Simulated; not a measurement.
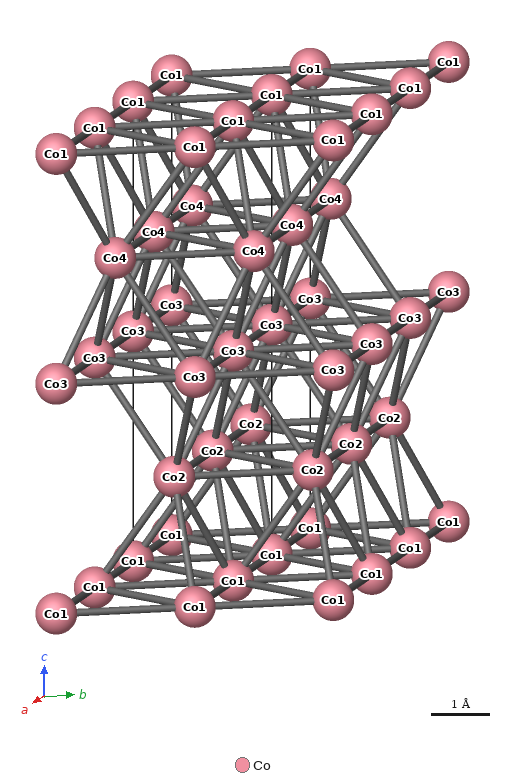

**Figure 1.** The input geometry (ball-and-stick view of the cell of the calculation, repeated 3 × 2 × 1, seen slightly off an axis; atoms are numbered from 1 in the order of the input). Near neighbours in the crystal (not all of them lie inside the picture): Co has 12 Co at 2.47 Å.

# Single-point calculation of Co

Co (P6₃/mmc, 4 atoms in the cell), computed with DFT, PBE, PAW with the program's default frozen-core files, scalar-relativistic, spin-polarised.

The structure derives from a Materials Project entry. It belongs to a series of runs on one base structure; here: parallel moments, PAW files. Figures and captions count atoms from 1; the log counts them from 0 in places.

**Input**
```yaml
crystal:
  lattice:
    - [2.4705617809, 0.0, 0.0]
    - [-1.2352808905, 2.1395692639, 0.0]
    - [0.0, 0.0, 8.0882338]
  atoms:
    - { symbol: Co, position: [0.0, 0.0, 0.0], spin: 2.0 }
    - { symbol: Co, position: [0.3333333333, 0.6666666667, 0.25], spin: 2.0 }
    - { symbol: Co, position: [0.0, 0.0, 0.5], spin: 2.0 }
    - { symbol: Co, position: [0.6666666667, 0.3333333333, 0.75], spin: 2.0 }
magnetization:
  spin_polarized: true
kpoints:
  mp_grid: { grid: [13, 13, 4] }
scf:
  occupations: { method: fermi_dirac, width: 0.05 }
  lower_state_search: "off"
hamiltonian:
  xc: pbe
  pseudopotentials: { kind: paw }
output:
  forces: true
  stress: true
  eigenvalues: true
```

Launch command:
```bash
dft run input.yaml --threads 2 --pin off --max-ram 6144MiB --backend cpu --events-out ev --progress --plain --runs-dir out
```

**What the program printed**
```
Engine: dft, aarch64-unknown-linux-gnu
Pseudopotentials: kind: paw
Pseudopotential: Co, paw, valence charge 17, recommended cutoff 420 eV (normal), Co.paw
Functional definition: PBE
  parameter kappa = 0.804
  parameter beta = 0.06672455060314922
  exchange = pbe_x(kappa = kappa, mu = beta*pi^2/3)
  correlation = pbe_c(beta = beta)
Crystal: 4 atoms, lattice volume = 42.754 Å³
Basis set: ecut = 420 eV, 813 PW (Γ), exchange–correlation on 36×36×120 points (8 copies of the dense FFT grid, shifted against one another)
Bands: 46, of which v1, the nominal top of the filled ones, is band 34 counted from 1 (33 counted from 0)
Symmetry: 24 space group operations
Space group: P63/mmc (ITA 194), of the structure as read, at distance tolerance 3.5e-5 Å
Magnetic group: BNS 194.263 (UNI 1493), of the structure as read, at distance tolerance 3.5e-5 Å
k-points: 63 of 676
Non-local potential: Co, projectors of the file, l = 0: 3, l = 1: 2, l = 2: 3, l = 3: 1
PAW form: soft (Blöchl's): semilocal exchange-correlation on the pseudo side does not see the compensation charge
PAW one-centre angular grid: Co, 590 points (default); XC on 64 Gauss nodes
Initial density: superposition of atomic densities (chi_scale 0.1, normalization cell)
Starting moments: Σ|m| = 8 μB on 4 of 4 sites
Initial wavefunctions: pseudopotential atomic-orbital guess
Functional: x = pbe(κ = 0.804, μ = 0.2195149727645171), c = pbe(β = 0.06672455060314922)
iter 1 solved again at ethr=8.30e-4 eV; its pass at ethr=3.10e-3 eV (dr2=5.64e-1 eV) is discarded
SCF iter   1: F=—  HF=-20504.301305 eV  |F-HF|=—  |Δ(HF+E_count)|=         —  Δρ=3.76e-2 (↑3.13e-2 ↓3.76e-2)  dr2=5.68e-1  dr2_m=2.21e-1  M=6.578 μB ∫|m|=6.748 μB  β_m=0.30  ethr=8.30e-4  ⟨swp⟩=1.4  Hψ=26238  notcnv=0
preconditioner: auto → Kerker (q_TF=auto, 2.948 Å⁻¹)  [metal: Δε(μ)=0.004 eV  Ē_g=9.556 eV  σ=0.050 eV  W_gap=0.02  n_scr=12 (ndim 8)  ℏωp=34.1 eV  f_vac=0.000  D(μ)=3.90/eV (n_scr^D=52)]
spin=Collinear: Kerker preconditioning applied to the charge; magnetization (m = ρ↑ − ρ↓) channel mixes plain (no charge-response kernel on spin).
SCF iter   2: F=—  HF=-20504.397521 eV  |F-HF|=—  |Δ(HF+E_count)|=   9.62e-2  Δρ=2.19e-2 (↑1.74e-2 ↓2.19e-2)  dr2=9.61e-2  dr2_m=1.16e-1  M=6.509 μB ∫|m|=6.777 μB  β_m=0.30  ethr=8.30e-4  ⟨swp⟩=2.4  Hψ=8343  notcnv=0
SCF iter   3: F=—  HF=-20504.467436 eV  |F-HF|=—  |Δ(HF+E_count)|=   6.99e-2  Δρ=1.85e-2 (↑1.26e-2 ↓1.85e-2)  dr2=9.80e-2  dr2_m=7.07e-2  M=6.482 μB ∫|m|=6.822 μB  β_m=0.30  ethr=1.41e-4  ⟨swp⟩=2.7  Hψ=10517  notcnv=0  defer=84
SCF iter   4: F=—  HF=-20504.521731 eV  |F-HF|=—  |Δ(HF+E_count)|=   5.43e-2  Δρ=1.06e-2 (↑9.18e-3 ↓1.06e-2)  dr2=9.02e-3  dr2_m=3.50e-2  M=6.470 μB ∫|m|=6.870 μB  β_m=0.30  ethr=1.41e-4  ⟨swp⟩=2.0  Hψ=6986  notcnv=0  defer=112
SCF iter   5: F=—  HF=-20504.568107 eV  |F-HF|=—  |Δ(HF+E_count)|=   4.64e-2  Δρ=9.57e-3 (↑9.57e-3 ↓6.69e-3)  dr2=1.78e-2  dr2_m=2.02e-2  M=6.457 μB ∫|m|=6.899 μB  β_m=1.00  ethr=1.33e-5  ⟨swp⟩=2.0  Hψ=11365  notcnv=0  defer=129
SCF iter   6: F=—  HF=-20504.592914 eV  |F-HF|=—  |Δ(HF+E_count)|=   2.48e-2  Δρ=5.39e-3 (↑5.39e-3 ↓2.08e-3)  dr2=3.27e-3  dr2_m=5.31e-3  M=6.438 μB ∫|m|=7.006 μB  β_m=1.00  ethr=1.33e-5  ⟨swp⟩=2.0  Hψ=9376  notcnv=0  defer=180
SCF iter   7: F=—  HF=-20504.591520 eV  |F-HF|=—  |Δ(HF+E_count)|=   1.39e-3  Δρ=1.41e-3 (↑1.18e-3 ↓1.41e-3)  dr2=3.60e-4  dr2_m=5.21e-4  M=6.439 μB ∫|m|=7.040 μB  β_m=1.00  ethr=4.81e-6  ⟨swp⟩=2.3  Hψ=8468  notcnv=0  defer=180
SCF iter   8: F=—  HF=-20504.595578 eV  |F-HF|=—  |Δ(HF+E_count)|=   4.06e-3  Δρ=1.83e-3 (↑8.41e-4 ↓1.83e-3)  dr2=1.47e-3  dr2_m=1.23e-4  M=6.442 μB ∫|m|=7.054 μB  β_m=0.30  ethr=5.30e-7  ⟨swp⟩=2.0  Hψ=10446  notcnv=0  defer=180
Mixer restart at iter 8: flushing history
spin-set hold released at iteration 8 (site moments contracting): the magnetisation degrees of freedom join the quasi-Newton model from the next iteration; the mixer history was flushed
SCF iter   9: F=—  HF=-20504.598476 eV  |F-HF|=—  |Δ(HF+E_count)|=   2.90e-3  Δρ=2.21e-3 (↑7.86e-4 ↓2.21e-3)  dr2=2.55e-3  dr2_m=2.21e-4  M=6.444 μB ∫|m|=7.059 μB  β_m=0.59  ethr=5.30e-7  ⟨swp⟩=2.0  Hψ=9643  notcnv=0  defer=180
SCF iter  10: F=—  HF=-20504.601549 eV  |F-HF|=—  |Δ(HF+E_count)|=   3.07e-3  Δρ=6.28e-3 (↑1.84e-3 ↓6.28e-3)  dr2=2.40e-2  dr2_m=2.00e-3  M=6.447 μB ∫|m|=7.066 μB  β_m=0.30  ethr=5.30e-7  ⟨swp⟩=2.0  Hψ=10094  notcnv=0  defer=180  recentre
SCF iter  11: F=—  HF=-20504.600702 eV  |F-HF|=—  |Δ(HF+E_count)|=   8.47e-4  Δρ=6.50e-4 (↑1.28e-4 ↓6.50e-4)  dr2=8.31e-5  dr2_m=5.38e-5  M=6.447 μB ∫|m|=7.068 μB  β_m=0.48  ethr=5.30e-7  ⟨swp⟩=2.0  Hψ=9726  notcnv=0  defer=180
SCF iter  12: F=—  HF=-20504.601192 eV  |F-HF|=—  |Δ(HF+E_count)|=   4.90e-4  Δρ=2.78e-4 (↑1.91e-4 ↓2.78e-4)  dr2=5.41e-6  dr2_m=1.78e-5  M=6.450 μB ∫|m|=7.075 μB  β_m=0.64  ethr=1.22e-7  ⟨swp⟩=2.0  Hψ=9846  notcnv=0  defer=180
SCF iter  13: F=—  HF=-20504.601220 eV  |F-HF|=—  |Δ(HF+E_count)|=   2.81e-5  Δρ=1.44e-4 (↑1.44e-4 ↓8.79e-5)  dr2=1.21e-5  dr2_m=6.20e-7  M=6.450 μB ∫|m|=7.077 μB  β_m=0.76  ethr=7.96e-9  ⟨swp⟩=2.1  Hψ=9872  notcnv=0  defer=180
SCF iter  14: F=—  HF=-20504.601218 eV  |F-HF|=—  |Δ(HF+E_count)|=   1.99e-6  Δρ=2.90e-5 (↑8.52e-6 ↓2.90e-5)  dr2=2.10e-7  dr2_m=7.37e-8  M=6.451 μB ∫|m|=7.078 μB  β_m=0.84  ethr=7.96e-9  ⟨swp⟩=2.1  Hψ=7855  notcnv=0  defer=180
SCF iter  15: F=—  HF=-20504.601219 eV  |F-HF|=—  |Δ(HF+E_count)|=   3.05e-7  Δρ=2.55e-5 (↑1.26e-5 ↓2.55e-5)  dr2=3.09e-7  dr2_m=2.86e-8  M=6.451 μB ∫|m|=7.078 μB  β_m=0.92  ethr=1.47e-10  ⟨swp⟩=7.7  Hψ=22483  notcnv=0
SCF iter  16: F=-20504.601219 eV  HF=-20504.601219 eV  |F-HF|=1.95e-9  |Δ(HF+E_count)|=   1.52e-8  Δρ=2.57e-6 (↑8.36e-7 ↓2.57e-6)  dr2=2.58e-9  dr2_m=5.52e-10  M=6.451 μB ∫|m|=7.078 μB  ethr=1.47e-10  ⟨swp⟩=2.6  Hψ=17298  notcnv=0
SCF 1 converged in 16 iterations: F = -20504.601219 eV  dr2 = 2.58e-9
  greatest PAW one-centre occupation: 1.001 electrons in one spin orbital (limit 2), on the Co atom at site 0 (counted from 0), in its partial waves of l = 1
```

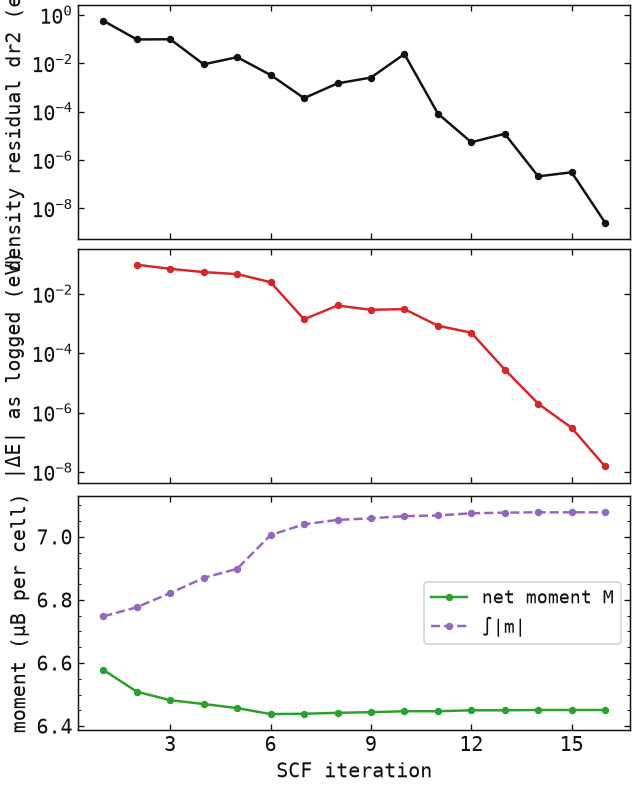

**Figure 2.** Convergence of the self-consistent field: density residual dr2, size of the energy change and magnetic moment against the SCF iteration. The residual falls unevenly and jumps up by a factor of two or more 3 times on the way down. The net moment goes from 6.6 to 6.5 μB per cell.

```
SCF converged after 16 iterations
Magnetization: 6.4507 μB (37.2254 up, 30.7746 down)
Absolute magnetization: 7.0806 μB (∫|ρ↑−ρ↓|, with the PAW one-centre terms)
Spin contamination: 0.1082 ħ² per cell (⟨S²⟩ above its minimum at these occupations)
Per-site moments (μB) at R_I (Å): [(1.675759564974942, 1.0191067346264122), (1.6935183571698964, 1.0191067346264122), (1.6757595649749422, 1.0191067346264122), (1.6935183571698966, 1.0191067346264122)]
Free energy (F): -20504.601219 eV
Harris-Foulkes:  -20504.601219 eV  (|F-HF|=1.95e-9)
Internal energy: -20504.574296 eV  (E = F + TS)
E sigma→0 (E₀):  -20504.587757 eV
Entropy (-TS):   -0.026923 eV (-6.731 meV/atom)
Fermi energy:    19.105276 eV
--- Per-component energies (eV) ---
  E_band       = -954.087290
  E_kinetic    = 1816.467438
  E_local      = -11243.173628  (includes V_loc(G=0)·N_el)
  E_nonlocal   = 1816.247056
  E_hartree    = 4716.223917
  E_xc         = -636.778175
  E_vxc        = -821.778232  (∫ρ·V_xc dr)
  E_paw        = -6060.700038  (= ΣΔE_a)
  E_vpaw       = -1954.295533  (= ΣTr[D̂ρ^β])
  E_aug_tail   = 0.000336  (compensation charges beyond the density's cutoff)
  E_ewald      = -10912.861201
  E_smearing   = -0.026923  (= −TS)
  E_closure    = 0.000000  (closes the sum)
  Σ components = -20504.601219   (vs F -20504.601219, Δ=0.00e0)
--- Forces (eV/Å), atoms counted from 1 ---
  atom   1  Co     0.00000000     0.00000000     0.00000000
  atom   2  Co    -0.00000000     0.00000000     0.00000000
  atom   3  Co     0.00000000    -0.00000000     0.00000000
  atom   4  Co     0.00000000    -0.00000000     0.00000000
  max |Σ_I F_I| component: 2.10e-30 eV/Å
--- Stress (GPa, compression-positive) ---
        4.777294       0.000000       0.000000
        0.000000       4.777294       0.000000
        0.000000       0.000000       2.206415
  P = ⅓ Tr σ = 3.9203 GPa (39.203 kbar)
--- Band table (eV; the first three rows and the last of 126) ---
  k-point 0 ↑: bands = ["-77.0507", "-77.0345", "-76.9990", "-76.9826", "-40.4597", "-40.3270", "-40.2488", "-40.1450", "-40.1450", "-40.1267", "-40.1267", "-40.1150", "-40.1150", "-40.1135", "-40.0966", "-40.0966", "9.9168", "12.1434", "12.1642", "13.7812", "16.0137", "16.0435", "16.2865", "16.2865", "16.3280", "16.3280", "16.3503", "16.5799", "16.5799", "16.6533", "16.6533", "17.2663", "17.2663", "17.5989", "17.5989", "17.9173", "17.9173", "18.3161", "18.3161", "18.7030", "25.3011", "33.7733", "33.7757", "40.8541", "41.4346", "42.3613"]
  k-point 1 ↑: bands = ["-77.0488", "-77.0377", "-76.9958", "-76.9845", "-40.4474", "-40.3632", "-40.2123", "-40.1433", "-40.1433", "-40.1316", "-40.1316", "-40.1262", "-40.1101", "-40.1101", "-40.0983", "-40.0983", "10.0738", "11.2582", "13.0118", "13.7409", "16.0680", "16.2784", "16.3076", "16.3138", "16.3138", "16.3560", "16.3560", "16.5375", "16.5375", "16.6041", "16.6041", "17.3238", "17.3238", "17.5502", "17.5502", "17.9928", "17.9928", "18.1196", "18.2680", "18.2680", "26.1963", "30.8884", "36.7952", "40.9448", "41.3113", "42.0813"]
  k-point 2 ↑: bands = ["-77.0438", "-77.0438", "-76.9895", "-76.9895", "-40.4127", "-40.4127", "-40.1618", "-40.1618", "-40.1384", "-40.1384", "-40.1384", "-40.1384", "-40.1032", "-40.1032", "-40.1032", "-40.1032", "10.5339", "10.5339", "13.5455", "13.5455", "16.1965", "16.1965", "16.3726", "16.3726", "16.3726", "16.3726", "16.5163", "16.5163", "16.5163", "16.5163", "17.0421", "17.0421", "17.4422", "17.4422", "17.4422", "17.4422", "18.1419", "18.1419", "18.1419", "18.1419", "28.2751", "28.2751", "39.7636", "39.7636", "41.1905", "41.1905"]
  k-point 62 ↓: bands = ["-74.9166", "-74.9166", "-74.9039", "-74.9039", "-38.3707", "-38.3707", "-38.3508", "-38.3508", "-38.2983", "-38.2983", "-38.2783", "-38.2783", "-38.1910", "-38.1910", "-38.1668", "-38.1668", "16.0455", "16.0455", "16.0659", "16.0659", "16.4013", "16.4013", "16.4099", "16.4099", "17.3918", "17.3918", "17.4905", "17.4905", "18.7707", "18.7707", "19.3635", "19.3635", "20.0334", "20.0334", "20.2355", "20.2355", "23.9358", "23.9358", "25.7229", "25.7229", "26.4220", "26.4220", "28.4920", "28.4920", "30.8195", "30.8195"]
```

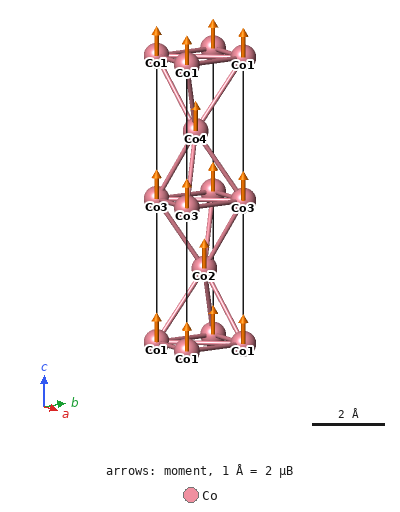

**Figure 3.** Magnetic moments of the sites as orange arrows (ball-and-stick view of the cell of the calculation, seen slightly off an axis; atoms are numbered from 1 in the order of the input); small moments hardly show. The run is collinear, so the axis drawn is arbitrary. Site moments: Co2, Co4 (1.69 μB); Co1, Co3 (1.68 μB). They are counted near the atoms and needn't add up to the moment of the cell.

**Results in brief**

| quantity | value |
| --- | --- |
| outcome | converged |
| space group (tolerance 0.01 Å) | P6₃/mmc (194) |
| electrons treated | 68 |
| free energy | −20504.6012 eV |
| Fermi energy | 19.105 eV |
| net moment of the cell | 6.45 μB |
| integrated absolute moment | 7.08 μB |
| pressure | 3.92 GPa |
| largest force (length of the vector) | under 0.001 eV/Å |
| hardware | 2 threads of Arm Neoverse V1, 24 GiB of memory available, shared host |
| wall time | 14 s (CPU time 27 s) |
| peak memory | 0.44 GiB |
